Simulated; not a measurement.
# CaO: why a crystal expands when it is heated

Lime (CaO, space group Fm3̄m, No. 225). Phonons at six volumes (LDA) give the vibrational free energy that is added to the static energy. Triangles mark the minima; the curves are shifted so that they don't overlap.

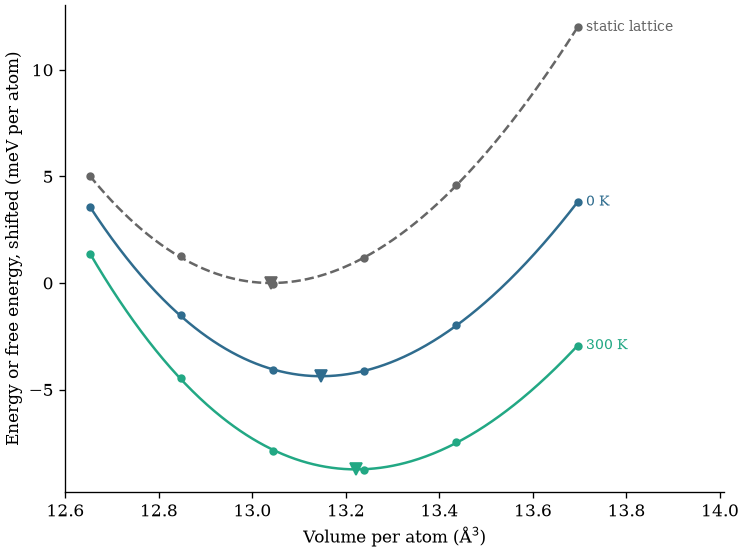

Zero-point vibrations alone move the best volume from 13.04 to 13.15 Å³ per atom, by 0.82 %. At 300 K the minimum lies at 13.22 Å³, 0.6 % above that at 0 K. Where phonons soften on expansion, a larger volume gains entropy, and with temperature that outweighs the elastic cost.

Unless a measurement is named, the values are calculated.

The run (DFPT phonons, LDA, CaO, 2 atoms, k-mesh 8×8×8, cutoff 420 eV, q-mesh 4×4×4) took 27 s on 4 threads of Intel Xeon Platinum 8488C (Sapphire Rapids), shared host.
